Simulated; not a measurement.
**Magnetic state of GdB2Rh3 from several starts**

Does GdB2Rh3 prefer parallel or opposed moments?

Method: PBEsol with U = 6 eV on Gd f; plane-wave spin-polarised DFT, collinear, default PAW files, self-consistent single point.

### 1. Starting point

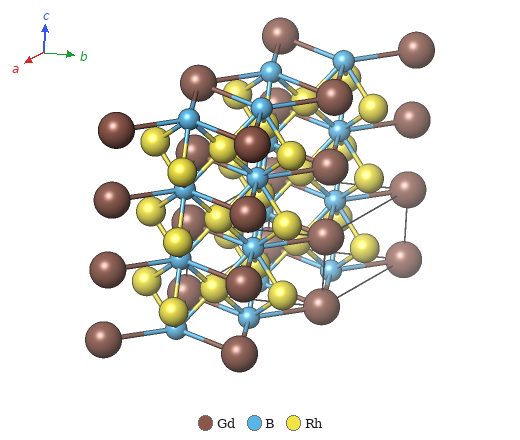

The starting structure, seen from a free direction (gadolinium brown, boron blue, rhodium yellow). 2×1×3 cells are drawn. Some periodic images of atoms are drawn too.

### 2. Run 1 (ferro +)

The first start has every moment pointing the same way.

Contents of input.yaml:

```yaml
crystal:
  lattice:
    - [5.403, 0.0, 0.0]
    - [-2.7015, 4.6791352566, 0.0]
    - [0.0, 0.0, 3.112]
  atoms:
    - { symbol: Gd, position: [0.0, 0.0, 0.0], spin: 7.0 }
    - { symbol: B, position: [0.3333333333, 0.6666666667, 0.0] }
    - { symbol: B, position: [0.6666666667, 0.3333333333, 0.0] }
    - { symbol: Rh, position: [0.5, 0.0, 0.5] }
    - { symbol: Rh, position: [0.5, 0.5, 0.5] }
    - { symbol: Rh, position: [0.0, 0.5, 0.5] }
magnetization:
  spin_polarized: true
kpoints:
  mp_grid: { grid: [10, 10, 14] }
hamiltonian:
  xc: pbesol
  hubbard:
    sites: [{ species: Gd, l: f, u_eff: 6.0 }]
    projectors: ortho-atomic
scf:
  occupations: { method: fermi_dirac, width: 0.15 }
  lower_state_search: "off"
checkpoint:
  write: ground.run
  compress: false
  write_wavefunctions: false
  write_every: 100000
output:
  write_density: true
  write_potential: true
  elf: true
  volumetric_format: npy
```

Launch:

```console
$ dft run input.yaml --threads 8 --pin off --max-ram 15360MiB --backend cpu --events-out ev --progress --plain --runs-dir out
```

Numbers of over 12 decimals in the logs are rounded to 6 here.

Log:

```text
band count auto-derived: 51, from the close of a first SCF at 50 (N_el = 75.0; filled up to band 38; 50 by the electrons, moments and atoms)
Engine: dft, x86_64-unknown-linux-gnu
Pseudopotentials: kind: paw
Pseudopotential: Gd, paw, valence charge 18, recommended cutoff 420 eV (normal), Gd.paw
Pseudopotential: B, paw, valence charge 3, recommended cutoff 420 eV (normal), B.paw
Pseudopotential: Rh, paw, valence charge 17, recommended cutoff 420 eV (normal), Rh.paw
Functional definition: PBEsol
  exchange = pbesol_x
  correlation = pbesol_c
Crystal: 6 atoms, lattice volume = 78.676 Å³
Basis set: ecut = 420 eV, 1553 PW (Γ)
Bands: 50, of which v1, the nominal top of the filled ones, is band 38 counted from 1 (37 counted from 0)
Symmetry: 24 space group operations
Space group: P6/mmm (ITA 191), of the structure as read, at distance tolerance 4.3e-5 Å
Magnetic group: BNS 191.233 (UNI 1463), of the structure as read, at distance tolerance 4.3e-5 Å
k-points: 112 of 1400
Non-local potential: Gd, projectors of the file, l = 0: 3, l = 1: 2, l = 2: 2, l = 3: 3
Non-local potential: B, projectors of the file, l = 0: 2, l = 1: 2, l = 2: 1
Non-local potential: Rh, projectors of the file, l = 0: 3, l = 1: 2, l = 2: 2, l = 3: 1
PAW form: soft (Blöchl's): semilocal exchange-correlation on the pseudo side does not see the compensation charge
PAW frozen core: Gd, regenerated for the run's functional, and the local potential with it (the file was generated under x = pbe(κ = 0.804, μ = 0.219515), c = pbe(β = 0.066725))
PAW frozen core: B, regenerated for the run's functional, and the local potential with it (the file was generated under x = pbe(κ = 0.804, μ = 0.219515), c = pbe(β = 0.066725))
PAW frozen core: Rh, regenerated for the run's functional, and the local potential with it (the file was generated under x = pbe(κ = 0.804, μ = 0.219515), c = pbe(β = 0.066725))
PAW one-centre angular grid: Gd, 590 points (default); XC on 64 Gauss nodes
PAW one-centre angular grid: B, 110 points (default); XC on 64 Gauss nodes
PAW one-centre angular grid: Rh, 590 points (default); XC on 64 Gauss nodes
Initial density: superposition of atomic densities (chi_scale 0.1, normalization cell, long waves kept (reshape's long-wave potential 0.00 eV rms))
Starting moments: Σ|m| = 7 μB on 1 of 6 sites
Initial wavefunctions: pseudopotential atomic-orbital guess
Functional: x = pbesol(κ = 0.804, μ = 0.123457), c = pbesol(β = 0.046)
SCF iter   1: F=—  HF=-28563.238195 eV  |F-HF|=—  |Δ(HF+E_count)|=         —  Δρ=2.19e-1 (↑2.19e-1 ↓1.70e-1)  dr2=1.88e2  dr2_m=4.55e0  M=5.322 μB ∫|m|=5.832 μB  β_m=0.30  ethr=3.10e-3  ⟨swp⟩=5.8  Hψ=38271  notcnv=0
preconditioner: auto → Kerker (q_TF=auto, 2.707 Å⁻¹)  [metal: Δε(μ)=0.001 eV  Ē_g=9.151 eV  σ=0.150 eV  W_gap=0.00  n_scr=32 (ndim 8)  ℏωp=29.3 eV  f_vac=0.000  D(μ)=11.42/eV (n_scr^D=178)]
spin=Collinear: Kerker preconditioning applied to the charge; magnetization (m = ρ↑ − ρ↓) channel mixes plain (no charge-response kernel on spin).
SCF iter   2: F=—  HF=-28556.624314 eV  |F-HF|=—  |Δ(HF+E_count)|=    6.61e0  Δρ=1.96e-1 (↑7.97e-2 ↓1.96e-1)  dr2=1.02e1  dr2_m=1.30e1  M=7.111 μB ∫|m|=7.471 μB  β_m=1.00  ethr=3.10e-3  ⟨swp⟩=5.7  Hψ=30795  notcnv=0  defer=37
SCF iter   3: F=—  HF=-28549.925091 eV  |F-HF|=—  |Δ(HF+E_count)|=    6.70e0  Δρ=5.43e-2 (↑1.79e-2 ↓5.43e-2)  dr2=1.73e0  dr2_m=5.65e-1  M=7.221 μB ∫|m|=7.569 μB  β_m=1.00  ethr=3.10e-3  ⟨swp⟩=3.8  Hψ=27030  notcnv=0  defer=399
SCF iter   4: F=—  HF=-28551.118799 eV  |F-HF|=—  |Δ(HF+E_count)|=    1.19e0  Δρ=1.54e-2 (↑9.96e-3 ↓1.54e-2)  dr2=2.33e-1  dr2_m=2.33e-2  M=7.194 μB ∫|m|=7.489 μB  β_m=0.30  ethr=2.31e-3  ⟨swp⟩=3.5  Hψ=22468  notcnv=0  defer=366
Mixer restart at iter 4: flushing history
spin-set hold released at iteration 4 (site moments contracting): the magnetisation degrees of freedom join the quasi-Newton model from the next iteration; the mixer history was flushed
SCF iter   5: F=—  HF=-28552.531733 eV  |F-HF|=—  |Δ(HF+E_count)|=    1.41e0  Δρ=1.10e-2 (↑7.88e-3 ↓1.10e-2)  dr2=1.61e-1  dr2_m=6.50e-3  M=7.184 μB ∫|m|=7.469 μB  β_m=0.64  ethr=3.11e-4  ⟨swp⟩=2.6  Hψ=17383  notcnv=0  defer=185
SCF iter   6: F=—  HF=-28553.827533 eV  |F-HF|=—  |Δ(HF+E_count)|=    1.30e0  Δρ=2.18e-3 (↑2.18e-3 ↓1.92e-3)  dr2=1.25e-2  dr2_m=5.46e-4  M=7.169 μB ∫|m|=7.423 μB  β_m=0.81  ethr=2.15e-4  ⟨swp⟩=2.5  Hψ=20323  notcnv=0  defer=173
SCF iter   7: F=—  HF=-28553.822580 eV  |F-HF|=—  |Δ(HF+E_count)|=   4.95e-3  Δρ=1.13e-3 (↑1.13e-3 ↓8.84e-4)  dr2=4.43e-3  dr2_m=7.64e-5  M=7.170 μB ∫|m|=7.416 μB  β_m=0.81  ethr=1.67e-5  ⟨swp⟩=2.6  Hψ=19614  notcnv=0  defer=81
SCF iter   8: F=—  HF=-28553.821979 eV  |F-HF|=—  |Δ(HF+E_count)|=   6.01e-4  Δρ=6.19e-4 (↑5.66e-4 ↓6.19e-4)  dr2=1.25e-3  dr2_m=1.58e-5  M=7.176 μB ∫|m|=7.419 μB  β_m=0.78  ethr=5.91e-6  ⟨swp⟩=2.0  Hψ=18164  notcnv=0  defer=81
SCF iter   9: F=—  HF=-28553.821808 eV  |F-HF|=—  |Δ(HF+E_count)|=   1.71e-4  Δρ=2.18e-4 (↑1.99e-4 ↓2.18e-4)  dr2=1.34e-4  dr2_m=1.15e-6  M=7.176 μB ∫|m|=7.418 μB  β_m=0.89  ethr=1.67e-6  ⟨swp⟩=2.2  Hψ=14937  notcnv=0  defer=76
SCF iter  10: F=—  HF=-28553.821796 eV  |F-HF|=—  |Δ(HF+E_count)|=   1.23e-5  Δρ=1.03e-4 (↑8.78e-5 ↓1.03e-4)  dr2=3.75e-5  dr2_m=2.54e-7  M=7.176 μB ∫|m|=7.417 μB  β_m=0.79  ethr=1.79e-7  ⟨swp⟩=1.5  Hψ=12805  notcnv=0  defer=76
SCF iter  11: F=—  HF=-28553.821792 eV  |F-HF|=—  |Δ(HF+E_count)|=   4.20e-6  Δρ=2.04e-5 (↑1.87e-5 ↓2.04e-5)  dr2=1.38e-6  dr2_m=1.77e-8  M=7.176 μB ∫|m|=7.417 μB  β_m=0.81  ethr=5.00e-8  ⟨swp⟩=2.0  Hψ=16622  notcnv=0  defer=76
SCF iter  12: F=—  HF=-28553.821791 eV  |F-HF|=—  |Δ(HF+E_count)|=   3.52e-7  Δρ=7.52e-6 (↑6.51e-6 ↓7.52e-6)  dr2=1.61e-7  dr2_m=4.32e-9  M=7.175 μB ∫|m|=7.416 μB  β_m=0.91  ethr=1.84e-9  ⟨swp⟩=2.2  Hψ=16650  notcnv=0  defer=76
SCF iter  13: F=-28553.821791 eV  HF=-28553.821791 eV  |F-HF|=8.44e-9  |Δ(HF+E_count)|=   1.83e-8  Δρ=2.02e-6 (↑2.02e-6 ↓1.59e-6)  dr2=1.29e-8  dr2_m=4.23e-10  M=7.175 μB ∫|m|=7.416 μB  ethr=1.33e-10  ⟨swp⟩=6.0  Hψ=31330  notcnv=0
SCF 1, on 50 bands, converged in 13 iterations: F = -28553.821791 eV; the run's SCF on all bands comes behind
  greatest PAW one-centre occupation: 1.000 electrons in one spin orbital (limit 2), on the Rh atom at site 5 (counted from 0), in its partial waves of l = 0
The result of the SCF on 50 bands, without forces or a stress, told ahead of the SCF on all bands, whose result is the run's:
SCF converged after 13 iterations
Magnetization: 7.1753 μB (41.0877 up, 33.9123 down)
Absolute magnetization: 7.4149 μB (∫|ρ↑−ρ↓|, with the PAW one-centre terms)
Spin contamination: 0.1553 ħ² per cell (⟨S²⟩ above its minimum at these occupations)
Per-site moments (μB) at R_I (Å): [(7.134822, 1.2837), (-0.00719387, 0.908796), (-0.00719387, 0.908796), (-0.030816, 0.908796), (-0.030816, 0.908796), (-0.030816, 0.908796)]
Free energy (F): -28553.821791 eV
Harris-Foulkes:  -28553.821791 eV  (|F-HF|=8.44e-9)
Internal energy: -28553.640119 eV  (E = F + TS)
E sigma→0 (E₀):  -28553.730955 eV
Entropy (-TS):   -0.181672 eV (-30.279 meV/atom)
Fermi energy:    18.829376 eV
--- Per-component energies (eV) ---
  E_band       = -302.827387
  E_kinetic    = 2225.589535
  E_local      = -7209.376766  (includes V_loc(G=0)·N_el)
  E_nonlocal   = 1378.793400
  E_hartree    = 2708.021577
  E_xc         = -961.839554
  E_vxc        = -1168.357956  (∫ρ·V_xc dr)
  E_hubbard    = 0.135144  (on-site DFT+U / exact-exchange correction)
  E_vhub       = -20.824841  (the Hubbard potential's part of the band-sum identity)
  E_paw        = -17067.715466  (= ΣΔE_a)
  E_vpaw       = -924.688960  (= ΣTr[D̂ρ^β])
  E_aug_tail   = 0.002415  (compensation charges beyond the density's cutoff)
  E_ewald      = -9628.769596
  E_core_change = 1.519192  (= ΣΔE_core)
  E_smearing   = -0.181672  (= −TS)
  E_closure    = 0.000000  (closes the sum)
  Σ components = -28553.821791   (vs F -28553.821791, Δ=0.00e0)
--- Band table (eV; the first three rows and the last of 224) ---
  k-point 0 ↑: bands = [... 34 lower, 17.1151, 17.1151, 17.6442, 17.6442, 17.9391, 18.0706, 18.0706, 19.1160, ... 8 higher]
  k-point 1 ↑: bands = [... 34 lower, 17.1370, 17.1370, 17.5135, 17.5135, 17.8965, 18.3693, 18.3693, 19.2589, ... 8 higher]
  k-point 2 ↑: bands = [... 34 lower, 17.1994, 17.1994, 17.3319, 17.3319, 17.7798, 18.7718, 18.7718, 19.3712, ... 8 higher]
  k-point 111 ↓: bands = [... 34 lower, 18.3979, 19.0130, 21.0225, 21.9244, 22.1490, 22.1977, 22.3201, 22.4219, ... 8 higher]
Bands: 51, of which v1, the nominal top of the filled ones, is band 38 counted from 1 (37 counted from 0)
Initial density: handed on by an earlier stage of this run
Starting moments: Σ|m| = 7 μB on 1 of 6 sites; this step starts from the density that it was given
iter 1 solved again at ethr=1.05e-7 eV; its pass at ethr=3.10e-3 eV (dr2=7.87e-5 eV) is discarded
SCF iter   1: F=—  HF=-28553.821791 eV  |F-HF|=—  |Δ(HF+E_count)|=         —  Δρ=2.10e-6 (↑2.10e-6 ↓1.79e-6)  dr2=1.48e-8  dr2_m=4.22e-10  M=7.175 μB ∫|m|=7.416 μB  β_m=0.30  ethr=1.05e-7  ⟨swp⟩=3.5  Hψ=70581  notcnv=0
eigensolver tolerance schedule: the retry pair's looser diagonalisation over-reported the residual by 5303.78 of it (diagonalisation noise at 0.22 of the residual, at the tolerance the schedule requests for it); recorded, not acted on — ethr = c·dr2/N_el stays at c = 1.0e-1
preconditioner: auto → Kerker (q_TF=auto, 2.707 Å⁻¹)  [metal: Δε(μ)=0.017 eV  Ē_g=10.124 eV  σ=0.150 eV  W_gap=0.03  n_scr=32 (ndim 8)  ℏωp=29.3 eV  f_vac=0.000  D(μ)=2.46/eV (n_scr^D=14)]
spin=Collinear: Kerker preconditioning applied to the charge; magnetization (m = ρ↑ − ρ↓) channel mixes plain (no charge-response kernel on spin).
SCF iter   2: F=-28553.821791 eV  HF=-28553.821791 eV  |F-HF|=1.16e-9  |Δ(HF+E_count)|=   1.01e-7  Δρ=1.24e-6 (↑1.24e-6 ↓9.61e-7)  dr2=3.59e-9  dr2_m=2.42e-10  M=7.175 μB ∫|m|=7.416 μB  ethr=1.98e-11  ⟨swp⟩=6.3  Hψ=43553  notcnv=0
SCF 2 converged in 2 iterations: F = -28553.821791 eV  dr2 = 3.59e-9
  greatest PAW one-centre occupation: 1.000 electrons in one spin orbital (limit 2), on the Rh atom at site 4 (counted from 0), in its partial waves of l = 0
SCF converged after 15 iterations (13 of them on 50 bands)
Magnetization: 7.1753 μB (41.0877 up, 33.9123 down)
Absolute magnetization: 7.4149 μB (∫|ρ↑−ρ↓|, with the PAW one-centre terms)
Spin contamination: 0.1553 ħ² per cell (⟨S²⟩ above its minimum at these occupations)
Per-site moments (μB) at R_I (Å): [(7.134822, 1.2837), (-0.007194, 0.908796), (-0.007194, 0.908796), (-0.030816, 0.908796), (-0.030816, 0.908796), (-0.030816, 0.908796)]
Free energy (F): -28553.821791 eV
Harris-Foulkes:  -28553.821791 eV  (|F-HF|=1.16e-9)
Internal energy: -28553.640118 eV  (E = F + TS)
E sigma→0 (E₀):  -28553.730955 eV
Entropy (-TS):   -0.181673 eV (-30.279 meV/atom)
Fermi energy:    18.829387 eV
--- Per-component energies (eV) ---
  E_band       = -302.826481
  E_kinetic    = 2225.588961
  E_local      = -7209.371282  (includes V_loc(G=0)·N_el)
  E_nonlocal   = 1378.791500
  E_hartree    = 2708.017724
  E_xc         = -961.839634
  E_vxc        = -1168.358059  (∫ρ·V_xc dr)
  E_hubbard    = 0.135145  (on-site DFT+U / exact-exchange correction)
  E_vhub       = -20.824840  (the Hubbard potential's part of the band-sum identity)
  E_paw        = -17067.714543  (= ΣΔE_a)
  E_vpaw       = -924.688261  (= ΣTr[D̂ρ^β])
  E_aug_tail   = 0.002415  (compensation charges beyond the density's cutoff)
  E_ewald      = -9628.769596
  E_core_change = 1.519192  (= ΣΔE_core)
  E_smearing   = -0.181673  (= −TS)
  E_closure    = 0.000000  (closes the sum)
  Σ components = -28553.821791   (vs F -28553.821791, Δ=0.00e0)
--- Band table (eV; the first three rows and the last of 224) ---
  k-point 0 ↑: bands = [... 34 lower, 17.1151, 17.1151, 17.6443, 17.6443, 17.9392, 18.0706, 18.0706, 19.1160, ... 9 higher]
  k-point 1 ↑: bands = [... 34 lower, 17.1370, 17.1370, 17.5135, 17.5135, 17.8965, 18.3693, 18.3693, 19.2589, ... 9 higher]
  k-point 2 ↑: bands = [... 34 lower, 17.1995, 17.1995, 17.3319, 17.3319, 17.7798, 18.7718, 18.7718, 19.3713, ... 9 higher]
  k-point 111 ↓: bands = [... 34 lower, 18.3979, 19.0130, 21.0225, 21.9244, 22.1490, 22.1976, 22.3201, 22.4218, ... 9 higher]
Occupation matrices written to <dir>
```

Run time: 21 s. Hardware: 8 threads of Intel Xeon at 2.70GHz, shared host; peak memory 1.1 GiB; 2.2 min of CPU time.

Site moment by atom:

```
atom  site moment (μB)
 Gd1              7.13
  B2             -0.01
  B3             -0.01
 Rh4             -0.03
 Rh5             -0.03
 Rh6             -0.03
```

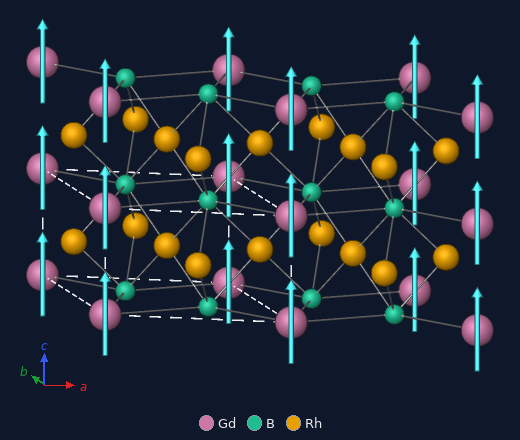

Site moment as arrows, the longest 7.13 μB. Up and down stand for the sign. Arrows give size and sign along the axis of quantisation, drawn up and down the page. 2×1×2 cells are drawn. Some periodic images of atoms are drawn too.

The run ends ferromagnetic, with moments up to 7.13 μB.

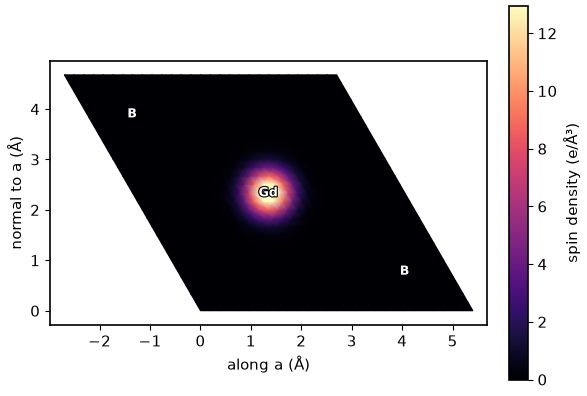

Spin density in the ab plane at fractional z = 0.000, with atoms of Gd and B within 0.2 Å of it. The map starts off the cell's origin, so that atoms lie inside it.

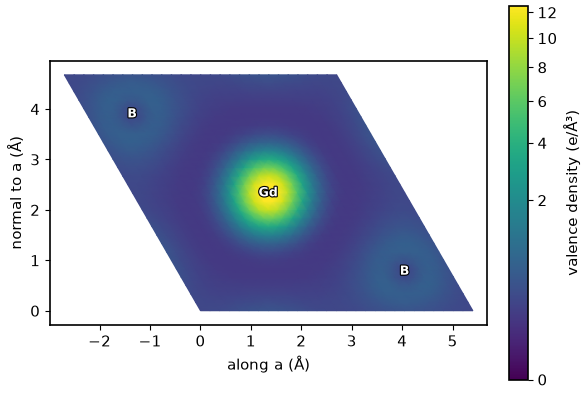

Valence density in the ab plane at fractional z = 0.000, with atoms of Gd and B within 0.2 Å of it. It is the smooth field of the valence electrons, not physical close to the nuclei. The map starts off the cell's origin, so that atoms lie inside it. The colour scale is stretched toward low values.

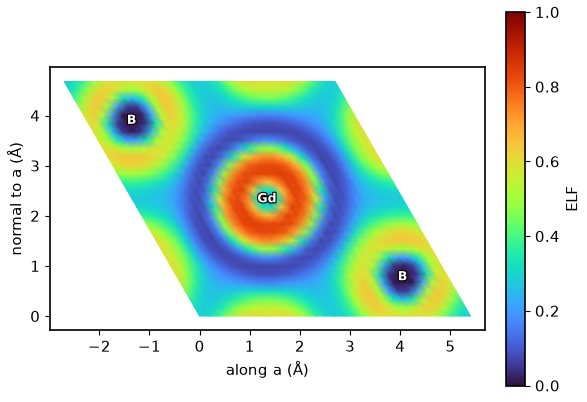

ELF in the ab plane at fractional z = 0.000, with atoms of Gd and B within 0.2 Å of it. It is the smooth field of the valence electrons, not physical close to the nuclei. The map starts off the cell's origin, so that atoms lie inside it.

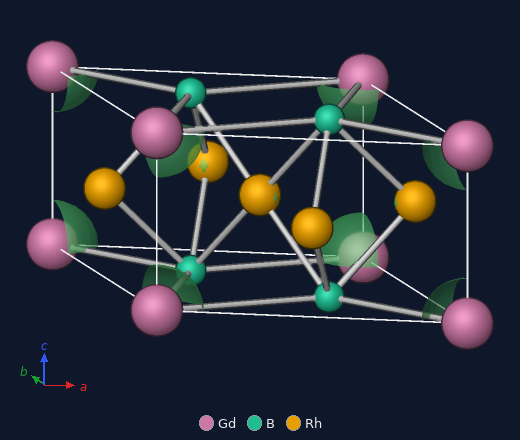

Surface of ELF = 0.77.

(Continued in part 2 of 2.)

[Logs and program files are shortened in this print: banners, set-up blocks, solver, clock and traceback lines can be left out without a mark of their own.]

[Logs are printed without paths, hosts, clocks, repeated set-up lines and the standing remarks that a program may print on its own settings, such as how far it seeks lower states.]

[Hosts, paths, dates, database ids (printed as entryN), source tags and the programs' standing remarks are cut or masked in the printed files.]

[Where a cell is said to come from a database of computed structures, the database is the Materials Project.]
